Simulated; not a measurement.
Single-point calculation, with input and output: NiSi

NiSi (Pnma, 8 atoms in the cell), computed with DFT, PBE, plane waves, PAW, Ueff = 20 eV on Ni d, no spin polarisation.

The structure derives from an entry of the Crystallography Open Database. Some settings of this run were made unusual or wrong on purpose. Figures and captions count atoms from 1; the log counts them from 0 in places.

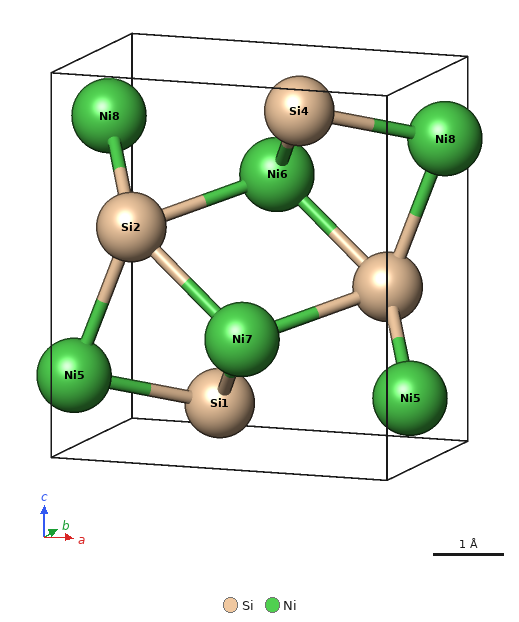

**Figure 1.** The structure (ball-and-stick view of the cell of the calculation, seen slightly off an axis; atoms are numbered from 1 in the order of the input). An atom can appear more than once, as a periodic image.

### The input
```yaml
crystal:
  lattice:
    - [5.1540864066, 0.0, 0.0]
    - [0.0, 3.3079802003, 0.0]
    - [0.0, 0.0, 5.619713966]
  atoms:
    - { symbol: Si, position: [0.3212470392, 0.75, 0.084078131] }
    - { symbol: Si, position: [0.1787529608, 0.25, 0.584078131] }
    - { symbol: Si, position: [0.8212470392, 0.75, 0.415921869] }
    - { symbol: Si, position: [0.6787529608, 0.25, 0.915921869] }
    - { symbol: Ni, position: [0.0082175761, 0.25, 0.1884869335] }
    - { symbol: Ni, position: [0.4917824239, 0.75, 0.6884869335] }
    - { symbol: Ni, position: [0.5082175761, 0.25, 0.3115130665] }
    - { symbol: Ni, position: [0.9917824239, 0.75, 0.8115130665] }
basis:
  ecutwfc: 420
kpoints:
  mp_grid: { grid: [8, 12, 8] }
hamiltonian:
  xc: pbe
  hubbard: { sites: [{ species: Ni, l: d, u_eff: 20.0 }] }
scf:
  occupations: { method: gaussian, width: 0.15 }
  max_iter: 100
output:
  forces: true
  eigenvalues: true
  stress: true
```

Machine: 2 threads of Arm Neoverse V2, 24 GiB of memory available, shared host.

Command:
```bash
dft run input.yaml --threads 2 --pin off --max-ram 5120MiB --backend cpu --events-out ev --progress --plain --runs-dir out
```

### The program's output
```
Si: projections on atomic orbitals take those of the free atom [Ne] 3s2 3p2, of charge +0.00 (hamiltonian.pseudopotentials.projection_atoms); the dataset's partial waves leave at most 6.1e-8 of an orbital's norm unspanned inside its sphere
Ni: projections on atomic orbitals take those of the free atom [Ne] 3s2 3p6 3d8 4s2, of charge +0.00 (hamiltonian.pseudopotentials.projection_atoms); the dataset's partial waves leave at most 1.6e-6 of an orbital's norm unspanned inside its sphere
Engine: dft, aarch64-unknown-linux-gnu
Pseudopotentials: kind: paw
Pseudopotential: Si, paw, valence charge 4, recommended cutoff 420 eV (normal), Si.paw
Pseudopotential: Ni, paw, valence charge 18, recommended cutoff 420 eV (normal), Ni.paw
Functional definition: PBE
  parameter kappa = 0.804
  parameter beta = 0.06672455060314922
  exchange = pbe_x(kappa = kappa, mu = beta*pi^2/3)
  correlation = pbe_c(beta = beta)
Crystal: 8 atoms, lattice volume = 95.814 Å³
Basis set: ecut = 420 eV, 1877 PW (Γ), exchange–correlation on 72×48×80 points (8 copies of the dense FFT grid, shifted against one another)
Bands: 53, of which v1, the nominal top of the filled ones, is band 44 counted from 1 (43 counted from 0)
Symmetry: 8 space group operations
Space group: Pnma (ITA 62), of the structure as read, at distance tolerance 4.6e-5 Å
k-points: 175 of 768
Non-local potential: Si, projectors of the file, l = 0: 2, l = 1: 2, l = 2: 2
Non-local potential: Ni, projectors of the file, l = 0: 3, l = 1: 2, l = 2: 3, l = 3: 1
PAW form: soft (Blöchl's): semilocal exchange-correlation on the pseudo side does not see the compensation charge
PAW one-centre angular grid: Si, 110 points (default); XC on 64 Gauss nodes
PAW one-centre angular grid: Ni, 590 points (default); XC on 64 Gauss nodes
Initial density: superposition of atomic densities (chi_scale 0.1, normalization cell, long waves of neutral atoms under a Hubbard term (reshape's long-wave potential 0.00 eV rms, cloud 2.35 Å wide))
Initial wavefunctions: pseudopotential atomic-orbital guess
Functional: x = pbe(κ = 0.804, μ = 0.2195149727645171), c = pbe(β = 0.06672455060314922)
SCF iter   1: F=—  HF=-25880.284986 eV  |F-HF|=—  |Δ(HF+E_count)|=         —  Δρ=2.68e-1  dr2=5.61e1  ethr=3.10e-3  ⟨swp⟩=7.0  Hψ=32630  notcnv=0  defer=9
preconditioner: auto → Kerker (q_TF=auto, 2.690 Å⁻¹)  [metal: Δε(μ)=0.018 eV  Ē_g=11.091 eV  σ=0.150 eV  W_gap=0.07  n_scr=38 (ndim 8)  ℏωp=28.4 eV  f_vac=0.000  D(μ)=1.62/eV (n_scr^D=8)]
SCF iter   2: F=—  HF=-25878.075463 eV  |F-HF|=—  |Δ(HF+E_count)|=    2.21e0  Δρ=7.93e-2  dr2=3.84e0  ethr=3.10e-3  ⟨swp⟩=3.9  Hψ=25027  notcnv=0  defer=500
SCF iter   3: F=—  HF=-25876.812285 eV  |F-HF|=—  |Δ(HF+E_count)|=    1.26e0  Δρ=7.26e-2  dr2=6.50e0  ethr=3.10e-3  ⟨swp⟩=3.0  Hψ=20258  notcnv=0  defer=488
SCF iter   4: F=—  HF=-25875.226398 eV  |F-HF|=—  |Δ(HF+E_count)|=    1.59e0  Δρ=2.94e-2  dr2=3.52e-1  ethr=3.10e-3  ⟨swp⟩=3.0  Hψ=17422  notcnv=0  defer=470
SCF iter   5: F=—  HF=-25875.432585 eV  |F-HF|=—  |Δ(HF+E_count)|=   2.06e-1  Δρ=6.65e-3  dr2=3.70e-2  ethr=3.99e-4  ⟨swp⟩=2.0  Hψ=14916  notcnv=0  defer=460
SCF iter   6: F=—  HF=-25875.419763 eV  |F-HF|=—  |Δ(HF+E_count)|=   1.28e-2  Δρ=1.80e-3  dr2=3.17e-3  ethr=4.21e-5  ⟨swp⟩=2.0  Hψ=15060  notcnv=0  defer=456
SCF iter   7: F=—  HF=-25875.419574 eV  |F-HF|=—  |Δ(HF+E_count)|=   1.89e-4  Δρ=2.79e-4  dr2=7.84e-5  ethr=3.60e-6  ⟨swp⟩=2.2  Hψ=13017  notcnv=0  defer=456
SCF iter   8: F=—  HF=-25875.419583 eV  |F-HF|=—  |Δ(HF+E_count)|=   8.46e-6  Δρ=8.44e-5  dr2=7.39e-6  ethr=8.91e-8  ⟨swp⟩=2.1  Hψ=14098  notcnv=0  defer=456
SCF iter   9: F=—  HF=-25875.419583 eV  |F-HF|=—  |Δ(HF+E_count)|=   3.44e-7  Δρ=1.31e-5  dr2=1.31e-7  ethr=8.40e-9  ⟨swp⟩=2.0  Hψ=13928  notcnv=0  defer=456
SCF iter  10: F=-25875.419582 eV  HF=-25875.419582 eV  |F-HF|=1.44e-8  |Δ(HF+E_count)|=   3.26e-8  Δρ=5.66e-6  dr2=2.24e-8  ethr=1.14e-10  ⟨swp⟩=11.2  Hψ=42974  notcnv=0
SCF 1 converged in 10 iterations: F = -25875.419582 eV  dr2 = 2.24e-8
  greatest PAW one-centre occupation: 1.005 electrons in one spin orbital (limit 2), on the Ni atom at site 6 (counted from 0), in its partial waves of l = 1
```

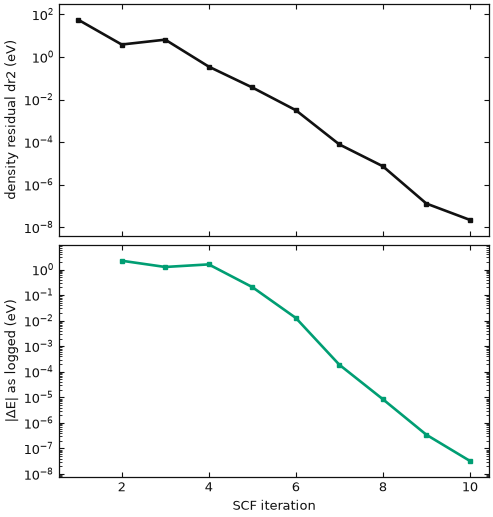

**Figure 2.** Convergence of the self-consistent field: density residual dr2 and size of the energy change against the SCF iteration. The residual falls almost steadily, with no more than small rises.

```
SCF converged after 10 iterations
Free energy (F): -25875.419582 eV
Harris-Foulkes:  -25875.419582 eV  (|F-HF|=1.44e-8)
Internal energy: -25875.404821 eV  (E = F + TS)
E sigma→0 (E₀):  -25875.412202 eV
Entropy (-TS):   -0.014761 eV (-1.845 meV/atom)
Fermi energy:    13.784967 eV
--- Per-component energies (eV) ---
  E_band       = -1330.062164
  E_kinetic    = 1348.949172
  E_local      = -18188.741217  (includes V_loc(G=0)·N_el)
  E_nonlocal   = 2752.998368
  E_hartree    = 7993.320614
  E_xc         = -563.542052
  E_vxc        = -629.539472  (∫ρ·V_xc dr)
  E_hubbard    = 22.920757  (on-site DFT+U / exact-exchange correction)
  E_vhub       = -329.430427  (the Hubbard potential's part of the band-sum identity)
  E_paw        = -8658.436377  (= ΣΔE_a)
  E_vpaw       = -2270.917660  (= ΣTr[D̂ρ^β])
  E_aug_tail   = 0.002381  (compensation charges beyond the density's cutoff)
  E_ewald      = -10582.876466
  E_smearing   = -0.014761  (= −TS)
  E_closure    = -0.000000  (closes the sum)
  Σ components = -25875.419582   (vs F -25875.419582, Δ=0.00e0)
--- Forces (eV/Å), atoms counted from 1 ---
  atom   1  Si    -0.00507300     0.00000000    -0.04651660
  atom   2  Si     0.00507300    -0.00000000    -0.04651660
  atom   3  Si    -0.00507300     0.00000000     0.04651660
  atom   4  Si     0.00507300    -0.00000000     0.04651660
  atom   5  Ni     0.12461597    -0.00000000    -0.10345424
  atom   6  Ni    -0.12461597     0.00000000    -0.10345424
  atom   7  Ni     0.12461597    -0.00000000     0.10345424
  atom   8  Ni    -0.12461597     0.00000000     0.10345424
  max |Σ_I F_I| component: 4.16e-17 eV/Å
--- Stress (GPa, compression-positive) ---
        5.763652       0.000000      -0.000000
        0.000000       5.291976      -0.000000
       -0.000000      -0.000000       7.062371
  P = ⅓ Tr σ = 6.0393 GPa (60.393 kbar)
--- Band table (eV; the first three rows and the last of 175) ---
  k-point 0: bands = ["-84.1924", "-84.1899", "-84.1886", "-84.1830", "-44.7883", "-44.7832", "-44.7825", "-44.7750", "-44.7692", "-44.7686", "-44.7558", "-44.7492", "-44.7483", "-44.7448", "-44.7137", "-44.7097", "1.5105", "3.7879", "4.3591", "5.1699", "5.7578", "5.7819", "6.0751", "6.3977", "6.4746", "6.4777", "6.6913", "6.7003", "6.7875", "7.1766", "7.2098", "7.4081", "7.5924", "7.7056", "7.7279", "8.0741", "8.2756", "8.4307", "8.4483", "9.0008", "10.6931", "11.8312", "12.4445", "13.6249", "14.4804", "14.7946", "17.5539", "18.7470", "18.9992", "19.1302", "19.1833", "20.6756", "21.3028"]
  k-point 1: bands = ["-84.1923", "-84.1902", "-84.1882", "-84.1833", "-44.7881", "-44.7841", "-44.7813", "-44.7748", "-44.7697", "-44.7690", "-44.7555", "-44.7494", "-44.7481", "-44.7449", "-44.7136", "-44.7099", "1.5765", "3.6568", "4.4513", "5.1854", "5.7357", "5.8039", "6.0683", "6.3833", "6.4153", "6.4253", "6.4810", "6.7349", "6.8114", "7.1587", "7.1892", "7.5141", "7.6766", "7.7393", "7.7692", "7.7762", "8.2205", "8.4146", "8.4431", "9.5877", "10.7166", "11.6897", "12.1221", "13.7548", "14.7332", "15.1456", "17.3260", "18.6134", "18.8946", "19.0265", "19.1219", "20.6685", "21.3814"]
  k-point 2: bands = ["-84.1921", "-84.1907", "-84.1874", "-84.1838", "-44.7877", "-44.7851", "-44.7795", "-44.7743", "-44.7710", "-44.7698", "-44.7546", "-44.7500", "-44.7477", "-44.7453", "-44.7132", "-44.7103", "1.7702", "3.3394", "4.6528", "5.2354", "5.6620", "5.8441", "5.9946", "6.0761", "6.3059", "6.4593", "6.4983", "6.6917", "6.8753", "7.1177", "7.1784", "7.3881", "7.4282", "7.6406", "7.7605", "8.0850", "8.3810", "8.3909", "8.4249", "10.5200", "10.8828", "11.4134", "11.4902", "14.1218", "15.0966", "15.8941", "16.7718", "17.8033", "18.9136", "19.0994", "19.2655", "20.6333", "21.1989"]
  k-point 174: bands = ["-84.1882", "-84.1882", "-84.1882", "-84.1882", "-44.7842", "-44.7842", "-44.7842", "-44.7842", "-44.7568", "-44.7568", "-44.7568", "-44.7568", "-44.7368", "-44.7368", "-44.7368", "-44.7368", "4.3932", "4.3932", "4.3932", "4.3932", "6.0354", "6.0354", "6.0354", "6.0354", "6.5250", "6.5250", "6.5250", "6.5250", "7.3705", "7.3705", "7.3705", "7.3705", "8.0766", "8.0766", "8.0766", "8.0766", "9.0904", "9.0904", "9.0904", "9.0904", "9.8631", "9.8631", "9.8631", "9.8631", "16.8160", "16.8160", "16.8160", "16.8160", "17.8630", "17.8630", "17.8630", "17.8630", "20.8978"]
Occupation matrices written to [file]
```

### Outcome

| quantity | value |
| --- | --- |
| outcome | converged |
| space group (tolerance 0.01 Å) | Pnma (62) |
| electrons treated | 88 |
| free energy | −25875.4196 eV |
| Fermi energy | 13.785 eV |
| gap on the k-point mesh | none (metallic) |
| pressure | 6.04 GPa |
| largest force (length of the vector) | 0.162 eV/Å |
| wall time | 34 s (CPU time 69 s) |
| peak memory | 1.4 GiB |

### Diagnosis

The input was spoiled on purpose: an enormous or negative U (`hamiltonian.hubbard`). Such a U drives the occupations to unphysical values. The run converged all the same; its numbers are those of the faulty input and shouldn't be used.
